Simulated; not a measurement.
# B₂H₂ (singlet): wB97M-V, B2PLYP, RKS PBE0, RPA-PBE over a scan of the distance B1–B2, cc-pVTZ

Aim: run B₂H₂ (singlet) with these functionals over a scan of the distance B1–B2, and hold them against the top wave-function level at the same points.

Program: an electronic-structure code, Gaussian basis. Level of theory: cc-pVTZ, all electrons in the functionals, frozen cores in the correlation of double hybrids and RPA. These are calculated values, not measurements.

To be run: wB97M-V, B2PLYP, RKS PBE0, RPA-PBE, at 1.612 Å; 1.762 Å; 1.925 Å; 2.425 Å; 3.317 Å; 4.773 Å.

6 further runs of the same task are left out: 6 for a known fault of the program. Runs told in other sessions of the task aren't counted.

### Step 1. What is computed

The geometry derives from a PBE0/def2-TZVP stationary point (not a proven minimum). One bond is set to the value named and the two fragments are kept rigid.

4 atoms, charge 0, spin multiplicity 1.

Atoms are counted from 1 here; the program's logs count them from 0.

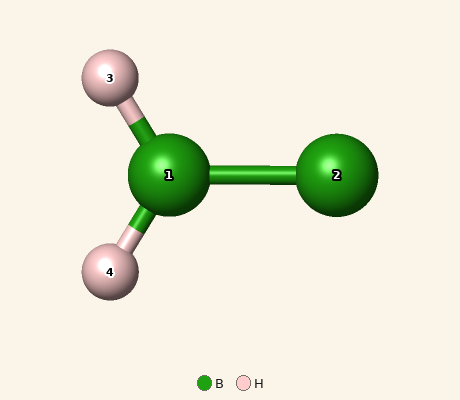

The structure; boron green, hydrogen pink; atoms are numbered from 1 in the order of the file.

No dispersion term is added; wB97M-V holds VV10 nonlocal correlation.

The geometry shown and the zero of energy belong to the point 1.762 Å. The yardstick, UCCSD(T), and other wave-function levels (R restricted, U unrestricted, valence and pair active spaces) come from earlier runs.

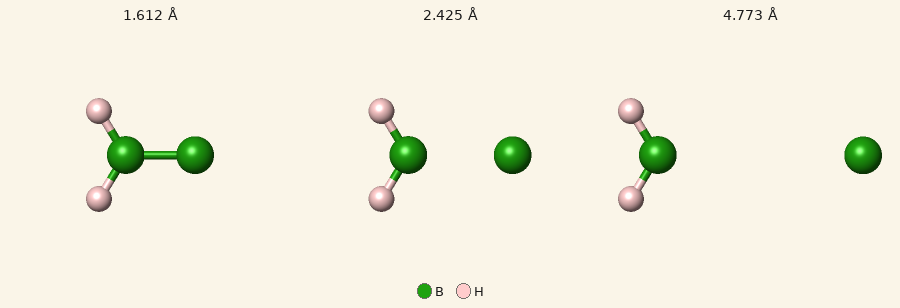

Three points of the scan; sticks are drawn by distance.

### Step 2. wB97M-V, 1.612 Å

in.yaml

```yaml
crystal:
  periodic: [false, false, false]
  atoms:
    - {symbol: B, position_ang: [0.000000, 0.000000, 0.684085]}
    - {symbol: B, position_ang: [0.000000, 0.000000, -0.927915]}
    - {symbol: H, position_ang: [0.000000, 1.023985, 1.307641]}
    - {symbol: H, position_ang: [0.000000, -1.023985, 1.307641]}
basis:
  gaussian: {orbitals: cc-pVTZ}
magnetization: {spin_polarized: true, initial_magnetization: 0}
hamiltonian: {xc: {name: wB97M-V}}
output: {forces: true, orbitals: {seedname: orbitals}}
```

The run is started by

```
> dft run in.yaml --threads 1 --pin off --events-out ev --progress --plain --max-ram 2816MiB --backend cpu
```

The log of the run (excerpt; [...] marks lines left out):

```text
Functional definition: wB97M-V
  name "wB97M-V"
  cite "Mardirossian & Head-Gordon, J. Chem. Phys. 144, 214110 (2016) doi:10.1063/1.4952647"
  cite "Becke, J. Chem. Phys. 107, 8554 (1997) doi:10.1063/1.475007"
  cite "Vydrov & Van Voorhis, J. Chem. Phys. 133, 244103 (2010) doi:10.1063/1.3521275"
  # Of w^i u^j: cxij and so on, Table III.
[...]
  gx(w, u) = 1 - cx + cx01*u + cx10*w
  gss(w, u) = css00 + css04*u^4 + css10*w + css20*w^2 + css43*w^4*u^3
  gos(w, u) = cos00 + cos10*w + (cos20 + cos21*u)*w^2 + (cos60 + cos61*u)*w^6
[...]
      + integral(e_c_pw_mod_opposite_spin*gos(b97_w_opposite, b97_u_opposite)) + vv10(b, c)
544 factors; their error is unknown
120 factors; integrals over basis functions are off by at most 5.7e-5 eV
[...]
mean field -1379.12488819 eV, -50.6819048366 hartree, gradient 4.1e-6 eV, S^2 0.808298; 9 other end points of the search recorded, 0 dependent functions left out
[...]
reference -1379.12492550 eV, -50.6819062075 hartree; 6, 6 occupied and 82, 82 virtual orbitals, 544 factors
Total energy: -1379.12492550 eV, -50.6819062075 hartree
Atom 0 at     0.000000     0.000000     0.684085 Å, force     0.000003    -0.000000     1.283677 eV/Å
Atom 1 at     0.000000     0.000000    -0.927915 Å, force    -0.000001     0.000000    -0.870146 eV/Å
Atom 2 at     0.000000     1.023985     1.307641 Å, force    -0.000001    -0.115102    -0.206765 eV/Å
Atom 3 at     0.000000    -1.023985     1.307641 Å, force    -0.000001     0.115102    -0.206765 eV/Å
Dipole moment:     0.000000     0.000000     0.169378 e Å
```

It took 15 s on 1 thread of AMD EPYC 7R13, shared host.

From the report: ⟨S²⟩ of the determinant 0.808 (pure singlet: 0.00). The determinant of wB97M-V (⟨S²⟩ 0.81) is far from a pure spin state, so its energy mixes those of several spin states; that is harmless only where they are near-degenerate.

### Step 3. wB97M-V, 1.762 Å

in.yaml

```yaml
crystal:
  periodic: [false, false, false]
  atoms:
    - {symbol: B, position_ang: [0.000000, 0.000000, 0.752901]}
    - {symbol: B, position_ang: [0.000000, 0.000000, -1.009563]}
    - {symbol: H, position_ang: [0.000000, 1.023985, 1.376457]}
    - {symbol: H, position_ang: [0.000000, -1.023985, 1.376457]}
basis:
  gaussian: {orbitals: cc-pVTZ}
magnetization: {spin_polarized: true, initial_magnetization: 0}
hamiltonian: {xc: {name: wB97M-V}}
output: {orbitals: {seedname: orbitals}}
```

Launched as before.

The log of the run (excerpt; [...] marks lines left out):

```text
Functional definition: wB97M-V
  name "wB97M-V"
  cite "Mardirossian & Head-Gordon, J. Chem. Phys. 144, 214110 (2016) doi:10.1063/1.4952647"
  cite "Becke, J. Chem. Phys. 107, 8554 (1997) doi:10.1063/1.475007"
  cite "Vydrov & Van Voorhis, J. Chem. Phys. 133, 244103 (2010) doi:10.1063/1.3521275"
  # Of w^i u^j: cxij and so on, Table III.
[...]
  gx(w, u) = 1 - cx + cx01*u + cx10*w
[...]
      + integral(e_c_pw_mod_opposite_spin*gos(b97_w_opposite, b97_u_opposite)) + vv10(b, c)
544 factors; their error is unknown
120 factors; integrals over basis functions are off by at most 7.3e-5 eV
[...]
mean field -1379.09861908 eV, -50.6809394644 hartree, gradient 3.3e-6 eV, S^2 0.560732; 7 other end points of the search recorded, 0 dependent functions left out
reference -1379.09865705 eV, -50.6809408600 hartree; 6, 6 occupied and 82, 82 virtual orbitals, 544 factors
Total energy: -1379.09865705 eV, -50.6809408600 hartree
```

It took 10 s on 1 thread of AMD EPYC 7R13, shared host.

From the report: ⟨S²⟩ of the determinant 0.561 (pure singlet: 0.00). The determinant of wB97M-V (⟨S²⟩ 0.56) is far from a pure spin state, so its energy mixes those of several spin states; that is harmless only where they are near-degenerate.

### Step 4. wB97M-V, 1.925 Å

in.yaml

```yaml
crystal:
  periodic: [false, false, false]
  atoms:
    - {symbol: B, position_ang: [0.000000, 0.000000, 0.827238]}
    - {symbol: B, position_ang: [0.000000, 0.000000, -1.097762]}
    - {symbol: H, position_ang: [0.000000, 1.023985, 1.450794]}
    - {symbol: H, position_ang: [0.000000, -1.023985, 1.450794]}
basis:
  gaussian: {orbitals: cc-pVTZ}
magnetization: {spin_polarized: true, initial_magnetization: 0}
hamiltonian: {xc: {name: wB97M-V}}
output: {orbitals: {seedname: orbitals}}
```

The command is unchanged.

The log of the run (excerpt; [...] marks lines left out):

```text
Functional definition: wB97M-V
  name "wB97M-V"
  cite "Mardirossian & Head-Gordon, J. Chem. Phys. 144, 214110 (2016) doi:10.1063/1.4952647"
  cite "Becke, J. Chem. Phys. 107, 8554 (1997) doi:10.1063/1.475007"
  cite "Vydrov & Van Voorhis, J. Chem. Phys. 133, 244103 (2010) doi:10.1063/1.3521275"
  # Of w^i u^j: cxij and so on, Table III.
[...]
  gx(w, u) = 1 - cx + cx01*u + cx10*w
[...]
      + integral(e_c_pw_mod_opposite_spin*gos(b97_w_opposite, b97_u_opposite)) + vv10(b, c)
544 factors; their error is unknown
120 factors; integrals over basis functions are off by at most 9.0e-5 eV
[...]
mean field -1378.86964544 eV, -50.6725248386 hartree, gradient 1.2e-5 eV, S^2 0.163029; 6 other end points of the search recorded, 0 dependent functions left out
reference -1378.86968422 eV, -50.6725262638 hartree; 6, 6 occupied and 82, 82 virtual orbitals, 544 factors
Total energy: -1378.86968422 eV, -50.6725262638 hartree
```

Run time: 11 s. Hardware: 1 thread of AMD EPYC 7R13, shared host.

From the report: ⟨S²⟩ of the determinant 0.163 (pure singlet: 0.00).

From 1.762 Å: +22.1 kJ/mol.

### Step 5. wB97M-V, 2.425 Å

in.yaml

```yaml
crystal:
  periodic: [false, false, false]
  atoms:
    - {symbol: B, position_ang: [0.000000, 0.000000, 1.055918]}
    - {symbol: B, position_ang: [0.000000, 0.000000, -1.369082]}
    - {symbol: H, position_ang: [0.000000, 1.023985, 1.679474]}
    - {symbol: H, position_ang: [0.000000, -1.023985, 1.679474]}
basis:
  gaussian: {orbitals: cc-pVTZ}
magnetization: {spin_polarized: true, initial_magnetization: 0}
hamiltonian: {xc: {name: wB97M-V}}
output: {forces: true, orbitals: {seedname: orbitals}}
```

Same command.

The log of the run (excerpt; [...] marks lines left out):

```text
Functional definition: wB97M-V
  name "wB97M-V"
  cite "Mardirossian & Head-Gordon, J. Chem. Phys. 144, 214110 (2016) doi:10.1063/1.4952647"
  cite "Becke, J. Chem. Phys. 107, 8554 (1997) doi:10.1063/1.475007"
  cite "Vydrov & Van Voorhis, J. Chem. Phys. 133, 244103 (2010) doi:10.1063/1.3521275"
  # Of w^i u^j: cxij and so on, Table III.
[...]
  gx(w, u) = 1 - cx + cx01*u + cx10*w
[...]
Total energy: -1377.75729523 eV, -50.6316467224 hartree
Atom 0 at     0.000000     0.000000     1.055918 Å, force     0.000000    -0.000000    -1.952683 eV/Å
Atom 1 at     0.000000     0.000000    -1.369082 Å, force     0.000000     0.000000     2.467163 eV/Å
Atom 2 at     0.000000     1.023985     1.679474 Å, force    -0.000000    -0.096448    -0.257240 eV/Å
Atom 3 at     0.000000    -1.023985     1.679474 Å, force     0.000000     0.096448    -0.257240 eV/Å
Dipole moment:     0.000000     0.000000     0.083108 e Å
```

It took 7 s on 1 thread of AMD EPYC 7R13, shared host.

From the report: ⟨S²⟩ of the determinant 0.000 (pure singlet: 0.00).

From 1.762 Å: +129.4 kJ/mol.

### Step 6. wB97M-V, 3.317 Å

in.yaml

```yaml
crystal:
  periodic: [false, false, false]
  atoms:
    - {symbol: B, position_ang: [0.000000, 0.000000, 1.463882]}
    - {symbol: B, position_ang: [0.000000, 0.000000, -1.853118]}
    - {symbol: H, position_ang: [0.000000, 1.023985, 2.087438]}
    - {symbol: H, position_ang: [0.000000, -1.023985, 2.087438]}
basis:
  gaussian: {orbitals: cc-pVTZ}
magnetization: {spin_polarized: true, initial_magnetization: 0}
hamiltonian: {xc: {name: wB97M-V}}
output: {forces: true, orbitals: {seedname: orbitals}}
```

The command is unchanged.

The log of the run:

```text
Functional definition: wB97M-V
  name "wB97M-V"
  cite "Mardirossian & Head-Gordon, J. Chem. Phys. 144, 214110 (2016) doi:10.1063/1.4952647"
  cite "Becke, J. Chem. Phys. 107, 8554 (1997) doi:10.1063/1.475007"
  cite "Vydrov & Van Voorhis, J. Chem. Phys. 133, 244103 (2010) doi:10.1063/1.3521275"
  # Of w^i u^j: cxij and so on, Table III.
  parameter omega = 0.3/bohr
  parameter cx = 0.15
  parameter cx01 = 1.007
  parameter cx10 = 0.259
  parameter css00 = 0.443
  parameter css04 = -1.437
  parameter css10 = -4.535
  parameter css20 = -3.390
  parameter css43 = 4.278
  parameter cos00 = 1.000
  parameter cos10 = 1.358
  parameter cos20 = 2.924
  parameter cos21 = -8.812
  parameter cos60 = -1.390
  parameter cos61 = 9.142
  parameter b = 6.0
  parameter c = 0.01
  gx(w, u) = 1 - cx + cx01*u + cx10*w
  gss(w, u) = css00 + css04*u^4 + css10*w + css20*w^2 + css43*w^4*u^3
  gos(w, u) = cos00 + cos10*w + (cos20 + cos21*u)*w^2 + (cos60 + cos61*u)*w^6
  exchange = spin_sum(e_x_unif_sr(omega)*gx(b97_w, b97_u_x)) + cx*exact_x_sr(omega) + exact_x_lr(omega)
  correlation = spin_sum(e_c_pw_mod_same_spin*gss(b97_w, b97_u_same))
      + integral(e_c_pw_mod_opposite_spin*gos(b97_w_opposite, b97_u_opposite)) + vv10(b, c)
544 factors; their error is unknown
120 factors; integrals over basis functions are off by at most 1.5e-4 eV
mean field evaluation 1: about -1372.1898 eV, gradient 1.5e1 eV
mean field evaluation 2: about -1370.9337 eV, gradient 2.2e1 eV
mean field evaluation 4: about -1375.8123 eV, gradient 9.0e-1 eV
mean field evaluation 8: about -1375.8139 eV, gradient 2.1e-1 eV
mean field evaluation 16: about -1375.8140 eV, gradient 8.6e-5 eV
mean field evaluation 32: about -1373.5829 eV, gradient 1.5e1 eV
mean field evaluation 64: about -1376.0801 eV, gradient 2.1e-3 eV
mean field -1376.08011449 eV, -50.5700114671 hartree, gradient 8.2e-6 eV, S^2 0.634514; 6 other end points of the search recorded, 0 dependent functions left out
the calculation of the forces begins
reference -1376.08015757 eV, -50.5700130501 hartree; 6, 6 occupied and 82, 82 virtual orbitals, 544 factors
Total energy: -1376.08015757 eV, -50.5700130501 hartree
Atom 0 at     0.000000     0.000000     1.463882 Å, force     0.000000    -0.000000     0.100543 eV/Å
Atom 1 at     0.000000     0.000000    -1.853118 Å, force    -0.000000     0.000000     0.729167 eV/Å
Atom 2 at     0.000000     1.023985     2.087438 Å, force    -0.000000     0.007947    -0.414855 eV/Å
Atom 3 at     0.000000    -1.023985     2.087438 Å, force    -0.000000    -0.007947    -0.414855 eV/Å
Dipole moment:    -0.000000     0.000000    -0.071376 e Å
```

Wall time 13 s (1 thread of AMD EPYC 7R13, shared host).

From the report: ⟨S²⟩ of the determinant 0.635 (pure singlet: 0.00). The determinant of wB97M-V (⟨S²⟩ 0.63) is far from a pure spin state, so its energy mixes those of several spin states; that is harmless only where they are near-degenerate.

From 1.762 Å: +291.2 kJ/mol.

### Step 7. wB97M-V, 4.773 Å

in.yaml

```yaml
crystal:
  periodic: [false, false, false]
  atoms:
    - {symbol: B, position_ang: [0.000000, 0.000000, 2.129797]}
    - {symbol: B, position_ang: [0.000000, 0.000000, -2.643203]}
    - {symbol: H, position_ang: [0.000000, 1.023985, 2.753353]}
    - {symbol: H, position_ang: [0.000000, -1.023985, 2.753353]}
basis:
  gaussian: {orbitals: cc-pVTZ}
magnetization: {spin_polarized: true, initial_magnetization: 0}
hamiltonian: {xc: {name: wB97M-V}}
output: {orbitals: {seedname: orbitals}}
```

Same command.

The log of the run (excerpt; [...] marks lines left out):

```text
Functional definition: wB97M-V
  name "wB97M-V"
  cite "Mardirossian & Head-Gordon, J. Chem. Phys. 144, 214110 (2016) doi:10.1063/1.4952647"
  cite "Becke, J. Chem. Phys. 107, 8554 (1997) doi:10.1063/1.475007"
  cite "Vydrov & Van Voorhis, J. Chem. Phys. 133, 244103 (2010) doi:10.1063/1.3521275"
  # Of w^i u^j: cxij and so on, Table III.
[...]
  gx(w, u) = 1 - cx + cx01*u + cx10*w
[...]
      + integral(e_c_pw_mod_opposite_spin*gos(b97_w_opposite, b97_u_opposite)) + vv10(b, c)
544 factors; their error is unknown
120 factors; integrals over basis functions are off by at most 1.6e-4 eV
[...]
mean field -1375.76790382 eV, -50.5585379363 hartree, gradient 1.7e-6 eV, S^2 1.001681; 12 other end points of the search recorded, 0 dependent functions left out
reference -1375.76795139 eV, -50.5585396844 hartree; 6, 6 occupied and 82, 82 virtual orbitals, 544 factors
Total energy: -1375.76795139 eV, -50.5585396844 hartree
```

It took 35 s on 1 thread of AMD EPYC 7R13, shared host.

From the report: ⟨S²⟩ of the determinant 1.002 (pure singlet: 0.00). The determinant of wB97M-V (⟨S²⟩ 1.00) is far from a pure spin state, so its energy mixes those of several spin states; that is harmless only where they are near-degenerate.

From 1.762 Å: +321.4 kJ/mol.

### Step 8. B2PLYP, 1.612 Å

in.yaml

```yaml
crystal:
  periodic: [false, false, false]
  atoms:
    - {symbol: B, position_ang: [0.000000, 0.000000, 0.684085]}
    - {symbol: B, position_ang: [0.000000, 0.000000, -0.927915]}
    - {symbol: H, position_ang: [0.000000, 1.023985, 1.307641]}
    - {symbol: H, position_ang: [0.000000, -1.023985, 1.307641]}
basis:
  gaussian: {orbitals: cc-pVTZ}
magnetization: {spin_polarized: true, initial_magnetization: 0}
hamiltonian: {xc: {name: B2PLYP}}
correlation: {electrons: outside_noble_gas}
```

Launched as before.

The log of the run (excerpt; [...] marks lines left out):

```text
Functional definition: B2PLYP
  name "B2PLYP"
  cite "Grimme, J. Chem. Phys. 124, 034108 (2006) doi:10.1063/1.2148954"
  cite "Becke, Phys. Rev. A 38, 3098 (1988) doi:10.1103/PhysRevA.38.3098"
  cite "Lee, Yang & Parr, Phys. Rev. B 37, 785 (1988) doi:10.1103/PhysRevB.37.785"
[...]
506 factors; integrals over basis functions are off by at most 1.1e-3 eV
[...]
mean field -1377.27687089 eV, -50.6139914534 hartree, gradient 1.9e-6 eV, S^2 0.908632; 10 other end points of the search recorded, 0 dependent functions left out
2 core orbitals not correlated: weight in the atoms' cores, before any rotation towards them, 1.000 or more for the frozen orbitals, at most 0.000 for the correlated occupied ones
reference -1377.27699694 eV, -50.6139960855 hartree; 4, 4 occupied and 82, 82 virtual orbitals, 506 factors
second order -5.05797094 eV of doubles, -0.00000000 eV of singles
Total energy: -1378.64264909 eV, -50.6641828765 hartree
```

It took 5.5 s on 1 thread of AMD EPYC 7R13, shared host.

From the report: ⟨S²⟩ of the determinant 0.909 (pure singlet: 0.00). The determinant of B2PLYP (⟨S²⟩ 0.91) is far from a pure spin state, so its energy mixes those of several spin states; that is harmless only where they are near-degenerate.

### Step 9. B2PLYP, 1.762 Å

in.yaml

```yaml
crystal:
  periodic: [false, false, false]
  atoms:
    - {symbol: B, position_ang: [0.000000, 0.000000, 0.752901]}
    - {symbol: B, position_ang: [0.000000, 0.000000, -1.009563]}
    - {symbol: H, position_ang: [0.000000, 1.023985, 1.376457]}
    - {symbol: H, position_ang: [0.000000, -1.023985, 1.376457]}
basis:
  gaussian: {orbitals: cc-pVTZ}
magnetization: {spin_polarized: true, initial_magnetization: 0}
hamiltonian: {xc: {name: B2PLYP}}
correlation: {electrons: outside_noble_gas}
```

Same command.

The log of the run (excerpt; [...] marks lines left out):

```text
Functional definition: B2PLYP
  name "B2PLYP"
  cite "Grimme, J. Chem. Phys. 124, 034108 (2006) doi:10.1063/1.2148954"
  cite "Becke, Phys. Rev. A 38, 3098 (1988) doi:10.1103/PhysRevA.38.3098"
  cite "Lee, Yang & Parr, Phys. Rev. B 37, 785 (1988) doi:10.1103/PhysRevB.37.785"
[...]
507 factors; integrals over basis functions are off by at most 1.2e-3 eV
[...]
mean field -1377.23435774 eV, -50.6124291239 hartree, gradient 1.5e-6 eV, S^2 0.808272; 10 other end points of the search recorded, 0 dependent functions left out
2 core orbitals not correlated: weight in the atoms' cores, before any rotation towards them, 1.000 or more for the frozen orbitals, at most 0.000 for the correlated occupied ones
reference -1377.23448431 eV, -50.6124337755 hartree; 4, 4 occupied and 82, 82 virtual orbitals, 507 factors
second order -5.00323240 eV of doubles, -0.00000000 eV of singles
Total energy: -1378.58535706 eV, -50.6620774334 hartree
```

Run time: 5.5 s. Hardware: 1 thread of AMD EPYC 7R13, shared host.

From the report: ⟨S²⟩ of the determinant 0.808 (pure singlet: 0.00). The determinant of B2PLYP (⟨S²⟩ 0.81) is far from a pure spin state, so its energy mixes those of several spin states; that is harmless only where they are near-degenerate.

### Step 10. B2PLYP, 1.925 Å

in.yaml

```yaml
crystal:
  periodic: [false, false, false]
  atoms:
    - {symbol: B, position_ang: [0.000000, 0.000000, 0.827238]}
    - {symbol: B, position_ang: [0.000000, 0.000000, -1.097762]}
    - {symbol: H, position_ang: [0.000000, 1.023985, 1.450794]}
    - {symbol: H, position_ang: [0.000000, -1.023985, 1.450794]}
basis:
  gaussian: {orbitals: cc-pVTZ}
magnetization: {spin_polarized: true, initial_magnetization: 0}
hamiltonian: {xc: {name: B2PLYP}}
correlation: {electrons: outside_noble_gas}
```

Same command.

The log of the run (excerpt; [...] marks lines left out):

```text
Functional definition: B2PLYP
  name "B2PLYP"
  cite "Grimme, J. Chem. Phys. 124, 034108 (2006) doi:10.1063/1.2148954"
  cite "Becke, Phys. Rev. A 38, 3098 (1988) doi:10.1103/PhysRevA.38.3098"
  cite "Lee, Yang & Parr, Phys. Rev. B 37, 785 (1988) doi:10.1103/PhysRevB.37.785"
[...]
509 factors; integrals over basis functions are off by at most 1.4e-3 eV
[...]
mean field -1376.93032535 eV, -50.6012561397 hartree, gradient 1.6e-6 eV, S^2 0.693249; 8 other end points of the search recorded, 0 dependent functions left out
2 core orbitals not correlated: weight in the atoms' cores, before any rotation towards them, 1.000 or more for the frozen orbitals, at most 0.000 for the correlated occupied ones
reference -1376.93045316 eV, -50.6012608365 hartree; 4, 4 occupied and 82, 82 virtual orbitals, 509 factors
second order -5.02386767 eV of doubles, -0.00000000 eV of singles
Total energy: -1378.28689743 eV, -50.6511092440 hartree
```

It took 3.4 s on 1 thread of AMD EPYC 7R13, shared host.

From the report: ⟨S²⟩ of the determinant 0.693 (pure singlet: 0.00). The determinant of B2PLYP (⟨S²⟩ 0.69) is far from a pure spin state, so its energy mixes those of several spin states; that is harmless only where they are near-degenerate.

From 1.762 Å: +28.8 kJ/mol.

### Step 11. B2PLYP, 2.425 Å

in.yaml

```yaml
crystal:
  periodic: [false, false, false]
  atoms:
    - {symbol: B, position_ang: [0.000000, 0.000000, 1.055918]}
    - {symbol: B, position_ang: [0.000000, 0.000000, -1.369082]}
    - {symbol: H, position_ang: [0.000000, 1.023985, 1.679474]}
    - {symbol: H, position_ang: [0.000000, -1.023985, 1.679474]}
basis:
  gaussian: {orbitals: cc-pVTZ}
magnetization: {spin_polarized: true, initial_magnetization: 0}
hamiltonian: {xc: {name: B2PLYP}}
correlation: {electrons: outside_noble_gas}
```

Launched as before.

The log of the run (excerpt; [...] marks lines left out):

```text
Functional definition: B2PLYP
  name "B2PLYP"
  cite "Grimme, J. Chem. Phys. 124, 034108 (2006) doi:10.1063/1.2148954"
  cite "Becke, Phys. Rev. A 38, 3098 (1988) doi:10.1103/PhysRevA.38.3098"
  cite "Lee, Yang & Parr, Phys. Rev. B 37, 785 (1988) doi:10.1103/PhysRevB.37.785"
[...]
507 factors; integrals over basis functions are off by at most 7.9e-4 eV
[...]
mean field -1375.57662981 eV, -50.5515087460 hartree, gradient 2.4e-6 eV, S^2 0.389855; 9 other end points of the search recorded, 0 dependent functions left out
2 core orbitals not correlated: weight in the atoms' cores, before any rotation towards them, 1.000 or more for the frozen orbitals, at most 0.000 for the correlated occupied ones
reference -1375.57676388 eV, -50.5515136731 hartree; 4, 4 occupied and 82, 82 virtual orbitals, 507 factors
second order -5.37942855 eV of doubles, -0.00000000 eV of singles
Total energy: -1377.02920959 eV, -50.6048900684 hartree
```

It took 5 s on 1 thread of AMD EPYC 7R13, shared host.

From the report: ⟨S²⟩ of the determinant 0.390 (pure singlet: 0.00).

From 1.762 Å: +150.1 kJ/mol.

(Part 1 of 2 ends here.)
